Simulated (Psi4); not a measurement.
# NH3 (ammonia): B3LYP/def2-TZVPPD

What is the energy change on altering one bond length of NH3 (ammonia) at B3LYP/def2-TZVPPD? 

Program for the calculation: Psi4 1.11.

**What was measured.**

From NIST CCCBDB, for the gas: dipole moment 1.47 D.

The results are compared with them further down.

**1. Starting point**

The species is NH3 (4 atoms), meant as a singlet with charge 0. SMILES: `N`. Geometry: relaxed at PBE0-D4/def2-TZVP.

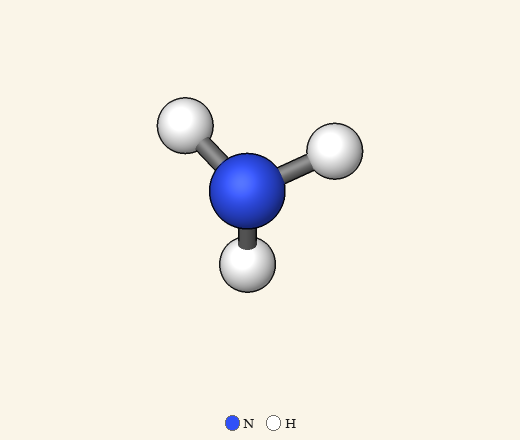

The structure, seen from a chosen angle (nitrogen blue, hydrogen white).

**2. Energy and gradient at B3LYP/def2-TZVPPD**

h3n.in

```
memory 2200 MB

molecule system {
  0 1
  N
  H 1 r2
  H 1 r3 2 a3
  H 1 r4 3 a4 2 d4

  r2 = 1.012576
  r3 = 1.012571
  a3 = 107.06361
  r4 = 1.01257
  a4 = 107.06239
  d4 = 114.53498
  units angstrom
  symmetry c1
  no_reorient
  no_com
}

set {
  basis                def2-TZVPPD
  puream               true
  e_convergence        1e-09
  d_convergence        1e-08
  scf_type             pk
  dft_radial_points    99
  dft_spherical_points 590
}

e, wfn = gradient("b3lyp", return_wfn=True)
oeprop(wfn, "DIPOLE", "QUADRUPOLE", "WIBERG_LOWDIN_INDICES")
```

Run with:

```
$ psi4 h3n.in h3n.out -n 1
```

h3n.out:

```text
[...]
  Running in c1 symmetry.
[...]
  Nuclear repulsion =   11.949536131192712
[...]
  Multiplicity = 1
[...]
  Nalpha       = 5
  Nbeta        = 5
[...]
    Number of basis functions: 88
[...]
   @RKS iter   1:   -56.32060895394370   -1.47666e-01   9.34110e-03 DIIS/ADIIS
[...]
   @RKS iter   8:   -56.59029189309963   -3.52074e-11   6.27069e-09 DIIS
[...]
    Orbital Energies [Eh]
    ---------------------
    Doubly Occupied:
       1A    -14.297885     2A     -0.856656     3A     -0.466947
       4A     -0.466943     5A     -0.273943
[...]
  @RKS Final Energy:   -56.59029189309963
   => Energetics <=
    Nuclear Repulsion Energy =             11.9495361311927120
    One-Electron Energy =                 -99.6824074613070223
    Two-Electron Energy =                  37.6428607206723242
    DFT Exchange-Correlation Energy =      -6.5002812836576513
    Empirical Dispersion Energy =           0.0000000000000000
    VV10 Nonlocal Energy =                  0.0000000000000000
    Total Energy =                        -56.5902918930996321
[...]
  -Total Gradient:
     Atom            X                  Y                   Z
    ------   -----------------  -----------------  -----------------
       1       -0.000152465748     0.000099980299     0.000068660659
       2       -0.000120264040     0.000074566422    -0.000526299809
       3       -0.000119463472    -0.000484947003     0.000227271506
       4        0.000392220595     0.000310329845     0.000230358464
[...]
 Multipole Moments:
 ------------------------------------------------------------------------------------
     Multipole            Electronic (a.u.)      Nuclear  (a.u.)        Total (a.u.)
 ------------------------------------------------------------------------------------
 L = 1.  Multiply by 2.5417464519 to convert [e a0] to [Debye]
 Dipole X            :          0.2178179           -0.6790929           -0.4612750
 Dipole Y            :         -0.1400020            0.4365026            0.2965007
 Dipole Z            :         -0.1034842            0.3226318            0.2191476
 Magnitude           :                                                    0.5905192
 L = 2.  Multiply by 1.3450342976 to convert [e a0^2] to [Debye ang]
 Quadrupole XX       :         -8.5963770            2.5383989           -6.0579780
 Quadrupole XY       :         -0.5717066            1.4124253            0.8407188
[...]
```

It took 24 s on 1 thread of Intel Xeon at 2.50GHz (Skylake/Cascade Lake), shared host; peak memory 0.9 GiB.

**3. The distorted shape at the same level**

job.json

```json
{
  "schema_name": "qcschema_input",
  "schema_version": 1,
  "molecule": {
    "schema_name": "qcschema_molecule",
    "schema_version": 2,
    "symbols": ["N", "H", "H", "H"],
    "geometry": [-0.63938694, 0.37238943, 1.01484529, 0.41957778, -0.66939769, 2.22096299, -2.18437033, -0.66962445, 0.58051064, 0.88235092, 0.66949217, -1.400665],
    "molecular_charge": 0,
    "molecular_multiplicity": 1,
    "fix_symmetry": "c1"
  },
  "driver": "gradient",
  "model": {
    "method": "b3lyp",
    "basis": "def2-TZVPPD"
  },
  "keywords": {
    "puream": true,
    "e_convergence": 1e-09,
    "d_convergence": 1e-08,
    "scf_type": "pk",
    "dft_radial_points": 99,
    "dft_spherical_points": 590
  }
}
```

Run with:

```
$ psi4 --qcschema job.json -n 1 --memory 2200MB
```

stdout:

```text
[...]
  Running in c1 symmetry.
[...]
  Nuclear repulsion =   10.594475564594017
[...]
  Multiplicity = 1
[...]
  Nalpha       = 5
  Nbeta        = 5
[...]
    Number of basis functions: 88
[...]
   @RKS iter   1:   -56.17418645265631   -1.55113e-01   9.70581e-03 ADIIS/DIIS
[...]
   @RKS iter  10:   -56.50727220602052   -1.42606e-11   7.61678e-09 DIIS
[...]
    Orbital Energies [Eh]
    ---------------------
    Doubly Occupied:
       1A    -14.333505     2A     -0.828455     3A     -0.470286
       4A     -0.386469     5A     -0.274507
[...]
  @RKS Final Energy:   -56.50727220602052
   => Energetics <=
    Nuclear Repulsion Energy =             10.5944755645940170
    One-Electron Energy =                 -97.0228832814561315
    Two-Electron Energy =                  36.3071442760158334
    DFT Exchange-Correlation Energy =      -6.3860087651742434
    Empirical Dispersion Energy =           0.0000000000000000
    VV10 Nonlocal Energy =                  0.0000000000000000
    Total Energy =                        -56.5072722060205237
[...]
 Multipole Moments:
 ------------------------------------------------------------------------------------
     Multipole            Electronic (a.u.)      Nuclear  (a.u.)        Total (a.u.)
 ------------------------------------------------------------------------------------
 L = 1.  Multiply by 2.5417464519 to convert [e a0] to [Debye]
 Dipole X            :         -0.3084916            0.4226627            0.1141711
 Dipole Y            :          0.2246437           -0.7291268           -0.5044831
 Dipole Z            :          0.4896319           -0.6707823           -0.1811504
 Magnitude           :                                                    0.5480454
[...]
  -Total Gradient:
     Atom            X                  Y                   Z
    ------   -----------------  -----------------  -----------------
       1       -0.045204688040    -0.028192649449     0.071750394338
       2       -0.008445111976     0.004304140987     0.006499209120
       3       -0.002213614168     0.004307006535     0.010424830929
       4        0.055863317551     0.019581586360    -0.088674280988
[...]
```

The result, in JSON:

```text
{
 "driver": "gradient",
 "model": {
  "method": "b3lyp",
  "basis": "def2-TZVPPD"
 },
 "success": true,
 "return_result": [-0.04520468803977265, -0.028192649448525287, 0.07175039433764296, -0.008445111975878772, 0.004304140986772481, 0.006499209119696259, -0.002213614168440209, 0.0043070065348996545, 0.010424830928676215, 0.05586331755077437, 0.019581586359944506, -0.08867428098801614],
 "properties": {
  "calcinfo_nbasis": 88,
  "calcinfo_nmo": 88,
  "calcinfo_nalpha": 5,
  "calcinfo_nbeta": 5,
  "calcinfo_natom": 4,
  "nuclear_repulsion_energy": 10.594475564594017,
  "return_energy": -56.507272206020524,
  "return_gradient": [-0.04520468803977265, -0.028192649448525287, 0.07175039433764296, -0.008445111975878772, 0.004304140986772481, 0.006499209119696259, -0.002213614168440209, 0.0043070065348996545, 0.010424830928676215, 0.05586331755077437, 0.019581586359944506, -0.08867428098801614],
  "scf_one_electron_energy": -97.02288328145613,
  "scf_two_electron_energy": 36.30714427601583,
  "scf_xc_energy": -6.386008765174243,
  "scf_dipole_moment": [0.11417108000323467, -0.5044831158712926, -0.1811504159844191],
  "scf_total_energy": -56.507272206020524,
  "scf_total_gradient": [-0.04520468803977265, -0.028192649448525287, 0.07175039433764296, -0.008445111975878772, 0.004304140986772481, 0.006499209119696259, -0.002213614168440209, 0.0043070065348996545, 0.010424830928676215, 0.05586331755077437, 0.019581586359944506, -0.08867428098801614],
  "scf_iterations": 10
 }
}
```

Run time: 26 s. Hardware: 1 thread of Intel Xeon at 2.50GHz (Skylake/Cascade Lake), shared host; peak memory 0.9 GiB.

**4. What came out**

At B3LYP/def2-TZVPPD:

```
                                                         quantity         value
                                        first shape: total energy  -56.59029 Eh
                                       first shape: dipole moment        1.50 D
                                         first shape: HOMO energy      -7.45 eV
                                         first shape: LUMO energy      -0.01 eV
                                       first shape: HOMO–LUMO gap       7.45 eV
                            first shape: largest force on an atom    0.028 eV/Å
                                    distorted shape: total energy  -56.50727 Eh
                                   distorted shape: dipole moment        1.39 D
                                     distorted shape: HOMO energy      -7.47 eV
                                     distorted shape: LUMO energy      -1.55 eV
                                   distorted shape: HOMO–LUMO gap       5.92 eV
                        distorted shape: largest force on an atom    5.482 eV/Å
energy change with the N1–H4 bond stretched from 1.013 to 1.519 Å      2.259 eV
```

**Reading.** With the N1–H4 bond stretched from 1.013 to 1.519 Å the energy rises by 2.26 eV (52 kcal/mol). The measured dipole moment is 1.47 D (NIST CCCBDB); the computed value is 0.03 D (2.1 %) too high.
